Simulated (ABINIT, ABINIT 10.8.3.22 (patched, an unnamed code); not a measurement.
**A GW run on SiC (F-43m) in ABINIT, with inputs changed**

What do changed inputs do to GW on SiC (F-43m)?

Calculated with ABINIT 10.8.3.22 (patched build); PBE and many-body steps on it, plane waves.

## Step 1: The starting structure

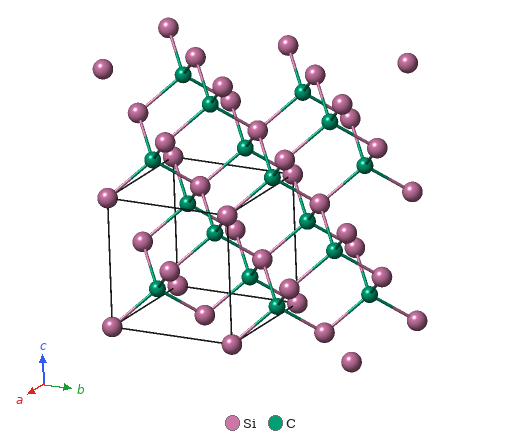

Start, viewed slightly off an axis; silicon pink, carbon teal. 1×2×2 cells are drawn. This picture shows the conventional cell, with its axes. Bonds to atoms that aren't drawn are left out. Some periodic images of atoms are drawn too.

The cell and positions come from the Crystallography Open Database and are kept as given unless a step says otherwise.

## Step 2: Screening, 6×6×6 mesh, 29 bands, screening to 141.5 eV

This step: ABINIT 10.8.3.22 (patched build); RPA screening on PBE, plane waves, norm-conserving pseudopotentials.

The RPA dielectric matrix is built and inverted for each q.

File run.abi:

```
acell 3*1.0 Angstrom
rprim 
  -0.000000000000 2.179000000000 2.179000000000
  2.179000000000 -0.000000000000 2.179000000000
  2.179000000000 2.179000000000 -0.000000000000
ntypat 2
znucl 14 6
natom 2
typat 1 2
xred 
  0.000000000000 0.000000000000 0.000000000000
  0.250000000000 0.250000000000 0.250000000000
pp_dirpath "pseudos"
pseudos "Si.upf, C.upf"
ecut 37
ngkpt 6 6 6
nshiftk 1
shiftk 0 0 0
kptopt 1
chksymbreak 0
istwfk *1
occopt 1
irdwfk 1
optdriver 3
nband 29
ecuteps 5.2
inclvkb 2
awtr 1
symchi 1
indata_prefix "in"
outdata_prefix "out"
tmpdata_prefix "tmp"
```

The run is started by

```console
abinit run.abi > log
```

The log of the run:

```text
.Version 10.8.3.22 of ABINIT. v10.8.2 released Aug 2026.

 Symmetries : space group F-4 3 m (#216); Bravais cF (face-center cubic)
[... echo of the input left out ...]
== DATASET  1 ==================================================================
-   mpi_nproc: 1, omp_nthreads: -1 (-1 if OMP is not activated)

--- !DatasetInfo
iteration_state: {dtset: 1, }
dimensions: {natom: 2, nkpt: 16, mband: 29, nsppol: 1, nspinor: 1, nspden: 1, mpw: 1524, }
cutoff_energies: {ecut:  37.0, pawecutdg:  -1.0, }
electrons: {nelect:   8.00000000E+00, charge:   0.00000000E+00, occopt:   1.00000000E+00, tsmear:   1.00000000E-02, }

 SCREENING: Calculation of the susceptibility and dielectric matrices

 Based on a program developped by R.W. Godby, V. Olevano, G. Onida, and L. Reining.
 Incorporated in ABINIT by V. Olevano, G.-M. Rignanese, and M. Torrent.
.Using double precision arithmetic ; gwpc =  8

[... cell and pseudopotentials left out ...]
--------------------------------------------------------------------------------

 ==== K-mesh for the wavefunctions ====
 Number of points in the irreducible wedge :    16
[... list of points left out ...]
 Together with 24 symmetry operations and time-reversal symmetry
 yields   216 points in the full Brillouin Zone.

 ==== Q-mesh for the screening function ====
 Number of points in the irreducible wedge :    16
[... list of points left out ...]
 Together with 24 symmetry operations and time-reversal symmetry
 yields   216 points in the full Brillouin Zone.

 setmesh: FFT mesh size selected  =    24x   24x   24
          total number of points  =        13824

 vcoul_init : cutoff-mode = AUXILIARY_FUNCTION
 q-points for optical limit:   1
     1)      0.000010    0.000020    0.000030

- screening: taking advantage of time-reversal symmetry
- Maximum band index for partially occupied states nbvw = 4
- Remaining bands to be divided among processors   nbcw = 25
- Number of bands treated by each node ~25

 Number of electrons calculated from density =    8.0000; Expected =    8.0000
 average of density, n =  0.057292
 r_s =    1.6092
 omega_plasma =   23.0888 [eV]

 calculating chi0 at frequencies [eV] :
  1    0.000000E+00    0.000000E+00
  2    0.000000E+00    2.308880E+01

--------------------------------------------------------------------------------
  q-point number  1        q = ( 0.000000, 0.000000, 0.000000) [r.l.u.]
--------------------------------------------------------------------------------
[... chi0 elements left out ...]
 For q-point:  0.000010 0.000020 0.000030
  dielectric constant =   7.0859
  dielectric constant without local fields =   7.7401

  Average fulfillment of the sum rule on Im[epsilon] for q-point    1 :     60.59  [%]
[... wings left out ...]
  q-point number  2        q = ( 0.166667, 0.000000, 0.000000) [r.l.u.]
--------------------------------------------------------------------------------
[... chi0 elements left out ...]
  Average fulfillment of the sum rule on Im[epsilon] for q-point    2 :     86.33  [%]

 [... 14 further q-points ...]
```

It took 20 s on 1 MPI rank of Arm Neoverse V2, shared host; peak memory 0.18 GiB.

This step gave:

| Item | Value |
| --- | --- |
| ε∞ with local fields, on this mesh, along the program's q direction | 7.086 |
| the same without local fields | 7.740 |
| plasma frequency | 23.09 eV |
| plane waves in the screening matrix | 65 |

Local fields lower ε∞ by 8 %.

## Step 3: Base

The self-energy is evaluated for the states that the input lists, and the levels follow from it, in one-shot runs by the linearised quasiparticle equation.

This step: G0W0 on PBE, plane waves, norm-conserving pseudopotentials.

run.abi, as its differences from that of step 2:

```diff
@@ -23,8 +23,17 @@
 irdwfk 1
-optdriver 3
+optdriver 4
 nband 29
+gwcalctyp 0
+ecutsigx 37
+symsigma 1
+nkptgw 2
+kptgw 
+  0.0000000000 0.0000000000 0.0000000000
+  0.5000000000 0.5000000000 0.0000000000
+bdgw 
+  2 8
+  3 6
 ecuteps 5.2
-inclvkb 2
-awtr 1
-symchi 1
+irdscr 1
+ppmodel 1
 indata_prefix "in"
```

The run is started by

```console
abinit run.abi > log
```

The log of the run:

```text
.Version 10.8.3.22 of ABINIT. v10.8.2 released Aug 2026.

 Symmetries : space group F-4 3 m (#216); Bravais cF (face-center cubic)
[... echo of the input left out ...]
== DATASET  1 ==================================================================
-   mpi_nproc: 1, omp_nthreads: -1 (-1 if OMP is not activated)

--- !DatasetInfo
iteration_state: {dtset: 1, }
dimensions: {natom: 2, nkpt: 16, mband: 29, nsppol: 1, nspinor: 1, nspden: 1, mpw: 1524, }
cutoff_energies: {ecut:  37.0, pawecutdg:  -1.0, }
electrons: {nelect:   8.00000000E+00, charge:   0.00000000E+00, occopt:   1.00000000E+00, tsmear:   1.00000000E-02, }

 SIGMA: Calculation of the GW corrections

 Based on a program developped by R.W. Godby, V. Olevano, G. Onida, and L. Reining.
 Incorporated in ABINIT by V. Olevano, G.-M. Rignanese, and M. Torrent.
.Using double precision arithmetic ; gwpc =  8

[... cell and pseudopotentials left out ...]
--------------------------------------------------------------------------------

 ==== K-mesh for the wavefunctions ====
 Number of points in the irreducible wedge :    16
[... list of points left out ...]
 Together with 24 symmetry operations and time-reversal symmetry
 yields   216 points in the full Brillouin Zone.

 ==== Q-mesh for screening function ====
 Number of points in the irreducible wedge :    16
[... list of points left out ...]
 Together with 24 symmetry operations and time-reversal symmetry
 yields   216 points in the full Brillouin Zone.

 vcoul_init : cutoff-mode = AUXILIARY_FUNCTION
 q-points for optical limit:   1
     1)      0.000010    0.000020    0.000030
 setmesh: FFT mesh size selected  =    32x   32x   32
          total number of points  =        32768

 Number of electrons calculated from density =    8.0000; Expected =    8.0000
 average of density, n =  0.057292
 r_s =    1.6092
 omega_plasma =   23.0888 [eV]

 === KS Band Gaps ===
  >>>> For spin  1
   Minimum direct gap =   4.5530 [eV], located at k-point      :   0.5000  0.5000  0.0000
   Fundamental gap    =   1.3613 [eV], Top of valence bands at :   0.0000  0.0000  0.0000
                                       Bottom of conduction at :   0.5000  0.5000  0.0000
 SIGMA fundamental parameters:
 PLASMON POLE MODEL  1
 number of plane-waves for SigmaX                 1459
 number of plane-waves for SigmaC and W             65
 number of plane-waves for wavefunctions          1459
 number of bands                                    29
 number of independent spin polarizations            1
 number of spinorial components                      1
 number of k-points in IBZ                          16
 number of q-points in IBZ                          16
 number of symmetry operations                      24
 number of k-points in BZ                          216
 number of q-points in BZ                          216
 number of frequencies for dSigma/dE                 9
 frequency step for dSigma/dE [eV]                0.25
 number of omega for Sigma on real axis              0
 max omega for Sigma on real axis  [eV]           0.00
 zcut for avoiding poles [eV]                     0.10

 EPSILON^-1 parameters (SCR file):
 dimension of the eps^-1 matrix on file             65
 dimension of the eps^-1 matrix used                65
 number of plane-waves for wavefunctions          1459
 number of bands                                    29
 number of q-points in IBZ                          16
 number of frequencies                               2
 number of real frequencies                          1
 number of imag frequencies                          1

 matrix elements of self-energy operator (all in [eV])

 Perturbative Calculation

--- !SelfEnergy_ee
iteration_state: {dtset: 1, }
kpoint     : [   0.000,    0.000,    0.000, ]
spin       : 1
KS_gap     :    6.223
QP_gap     :    7.114
Delta_QP_KS:    0.891
data: !SigmaeeData |
     Band     E0 <VxcDFT>   SigX SigC(E0)      Z dSigC/dE  Sig(E)    E-E0       E
        2   6.835 -14.930 -17.579   2.518   0.797  -0.255 -15.035  -0.105   6.730
        3   6.835 -14.930 -17.579   2.518   0.797  -0.255 -15.035  -0.105   6.730
        4   6.835 -14.930 -17.579   2.518   0.797  -0.255 -15.035  -0.105   6.730
        5  13.058 -13.213  -7.543  -4.680   0.794  -0.259 -12.427   0.786  13.844
        6  14.146 -11.327  -5.827  -4.659   0.806  -0.241 -10.649   0.678  14.824
        7  14.146 -11.327  -5.827  -4.659   0.806  -0.241 -10.649   0.678  14.824
        8  14.146 -11.327  -5.827  -4.659   0.806  -0.241 -10.649   0.678  14.824

--- !SelfEnergy_ee
iteration_state: {dtset: 1, }
kpoint     : [   0.500,    0.500,    0.000, ]
spin       : 1
KS_gap     :    4.553
QP_gap     :    5.500
Delta_QP_KS:    0.947
data: !SigmaeeData |
     Band     E0 <VxcDFT>   SigX SigC(E0)      Z dSigC/dE  Sig(E)    E-E0       E
        3   3.643 -13.567 -17.441   3.223   0.786  -0.272 -14.079  -0.511   3.132
        4   3.643 -13.567 -17.441   3.223   0.786  -0.272 -14.079  -0.511   3.132
        5   8.196 -10.505  -6.372  -3.603   0.822  -0.216 -10.069   0.436   8.632
        6  11.168 -10.770  -5.961  -4.031   0.825  -0.212 -10.129   0.641  11.810

== END DATASET(S) ==============================================================
================================================================================

 -outvars: echo values of variables after computation  --------
           etotal      0.0000000000E+00
            nband          29
             nkpt          16
          spgroup         216
 [... the other variables as echoed above ...]

 Calculation completed.
```

Wall time 3.6 s (1 MPI rank); peak memory 0.18 GiB.

Numbers from this step:

| Property | Result |
| --- | --- |
| G0W0 gap on the points computed | 1.902 eV |
| starting gap on the mesh | 1.361 eV |
| k of the valence top | 0, 0, 0 |
| k of the conduction bottom | 0.5, 0.5, 0 |
| Z at the valence top | 0.797 |
| Z at the conduction bottom | 0.822 |
| least direct G0W0 gap on the computed points | 5.5 eV |

The gap on the mesh goes from 1.36 eV to 1.90 eV, a correction of +0.54 eV.

## Step 4: Fewer bands in the self-energy

run.abi, as its differences from that of step 3:

```diff
@@ -24,3 +24,3 @@
 optdriver 4
-nband 29
+nband 24
 gwcalctyp 0
```

The run is started by

```console
abinit run.abi > log
```

The log of the run:

```text
.Version 10.8.3.22 of ABINIT. v10.8.2 released Aug 2026.

 Symmetries : space group F-4 3 m (#216); Bravais cF (face-center cubic)
[... echo of the input left out ...]
== DATASET  1 ==================================================================
-   mpi_nproc: 1, omp_nthreads: -1 (-1 if OMP is not activated)

--- !DatasetInfo
iteration_state: {dtset: 1, }
dimensions: {natom: 2, nkpt: 16, mband: 24, nsppol: 1, nspinor: 1, nspden: 1, mpw: 1524, }
cutoff_energies: {ecut:  37.0, pawecutdg:  -1.0, }
electrons: {nelect:   8.00000000E+00, charge:   0.00000000E+00, occopt:   1.00000000E+00, tsmear:   1.00000000E-02, }

 SIGMA: Calculation of the GW corrections

 Based on a program developped by R.W. Godby, V. Olevano, G. Onida, and L. Reining.
 Incorporated in ABINIT by V. Olevano, G.-M. Rignanese, and M. Torrent.
.Using double precision arithmetic ; gwpc =  8

[... cell and pseudopotentials left out ...]
--------------------------------------------------------------------------------

 ==== K-mesh for the wavefunctions ====
 Number of points in the irreducible wedge :    16
[... list of points left out ...]
 Together with 24 symmetry operations and time-reversal symmetry
 yields   216 points in the full Brillouin Zone.

 ==== Q-mesh for screening function ====
 Number of points in the irreducible wedge :    16
[... list of points left out ...]
 Together with 24 symmetry operations and time-reversal symmetry
 yields   216 points in the full Brillouin Zone.

 vcoul_init : cutoff-mode = AUXILIARY_FUNCTION
 q-points for optical limit:   1
     1)      0.000010    0.000020    0.000030
 setmesh: FFT mesh size selected  =    32x   32x   32
          total number of points  =        32768

 Number of electrons calculated from density =    8.0000; Expected =    8.0000
[...]
number of omega for Sigma on real axis              0
 max omega for Sigma on real axis  [eV]           0.00
 zcut for avoiding poles [eV]                     0.10

 EPSILON^-1 parameters (SCR file):
 dimension of the eps^-1 matrix on file             65
 dimension of the eps^-1 matrix used                65
 number of plane-waves for wavefunctions          1459
 number of bands                                    29
 number of q-points in IBZ                          16
 number of frequencies                               2
 number of real frequencies                          1
 number of imag frequencies                          1

 matrix elements of self-energy operator (all in [eV])

 Perturbative Calculation

--- !SelfEnergy_ee
iteration_state: {dtset: 1, }
kpoint     : [   0.000,    0.000,    0.000, ]
spin       : 1
KS_gap     :    6.223
QP_gap     :    7.096
Delta_QP_KS:    0.873
data: !SigmaeeData |
     Band     E0 <VxcDFT>   SigX SigC(E0)      Z dSigC/dE  Sig(E)    E-E0       E
        2   6.835 -14.930 -17.579   2.621   0.798  -0.254 -14.952  -0.023   6.812
        3   6.835 -14.930 -17.579   2.621   0.798  -0.254 -14.952  -0.023   6.812
        4   6.835 -14.930 -17.579   2.621   0.798  -0.254 -14.952  -0.023   6.812
[...]
--- !SelfEnergy_ee
iteration_state: {dtset: 1, }
kpoint     : [   0.500,    0.500,    0.000, ]
spin       : 1
KS_gap     :    4.553
QP_gap     :    5.497
Delta_QP_KS:    0.944
data: !SigmaeeData |
     Band     E0 <VxcDFT>   SigX SigC(E0)      Z dSigC/dE  Sig(E)    E-E0       E
[...]
5   8.196 -10.505  -6.372  -3.531   0.823  -0.215 -10.010   0.495   8.692
        6  11.168 -10.770  -5.961  -3.940   0.826  -0.211 -10.053   0.717  11.886

== END DATASET(S) ==============================================================
================================================================================

 -outvars: echo values of variables after computation  --------
           etotal      0.0000000000E+00
            nband          24
             nkpt          16
          spgroup         216
 [... the other variables as echoed above ...]

 Calculation completed.
```

Elapsed: 3.3 s, on 1 MPI rank; peak memory 0.16 GiB.

This step gave:

| Item | Value |
| --- | --- |
| G0W0 gap on the points computed | 1.88 eV |
| starting gap on the mesh | 1.361 eV |
| k of the valence top | 0, 0, 0 |
| k of the conduction bottom | 0.5, 0.5, 0 |
| Z at the valence top | 0.798 |
| Z at the conduction bottom | 0.823 |
| least direct G0W0 gap on the computed points | 5.497 eV |

## Step 5: Side by side

Times are wall times on 1 MPI rank of Arm Neoverse V2, shared host, good to a factor of about two. A run's time includes the screening step that it read.

| run | mesh | bands | screening cutoff (eV) | DFT gap (eV) | gap on the mesh (eV) | direct (eV) | ε∞ used | time |
| --- | --- | --- | --- | --- | --- | --- | --- | --- |
| base | 6×6×6 | 29 | 141.5 | 1.361 | 1.902 | 5.500 | 7.09 | 23 s |
| fewer bands in the self-energy | 6×6×6 | 24 | 141.5 | 1.361 | 1.880 | 5.497 | 7.09 | 23 s |

## Step 6: What came out

| Property | Result |
| --- | --- |
| base | 1.902 eV |
| fewer bands in the self-energy | 1.880 eV |
| known limits | not at the basis limit |

What this shows: Fewer bands in the self-energy: −0.022 eV against base (keys changed: nband). Bands and cutoff are finite, so the gap is not at the basis limit. The miss can reach some tenths of an eV and take either sign; the mesh is an error of its own. In the G0W0 runs levels were corrected at 2 k points alone, so a gap called «on the mesh» is the least over those, and an edge elsewhere would be missed.

[Paths, hosts, dates, memory and timing lines, banners, echoed tables and standing remarks are left out of the program output.]

[Logs are printed without paths, hosts, clocks, repeated set-up lines and the standing remarks that a program may print on its own settings, such as how far it seeks lower states.]

[Runs of the session that timed out or met a known fault of the program may be left out.]

[Hosts, paths, dates, database ids (printed as entryN), source tags and the programs' standing remarks are cut or masked in the printed files.]

[G0W0 gaps are taken among the corrected bands and points alone; a level outside them can change the order at an edge.]

[Where the unnamed code stands beside ABINIT at settings called matched, ABINIT's density can come from a denser mesh and the files from another edition; pairs whose starting gaps differed by over 0.03 eV were left out, so agreement reads better than it is.]
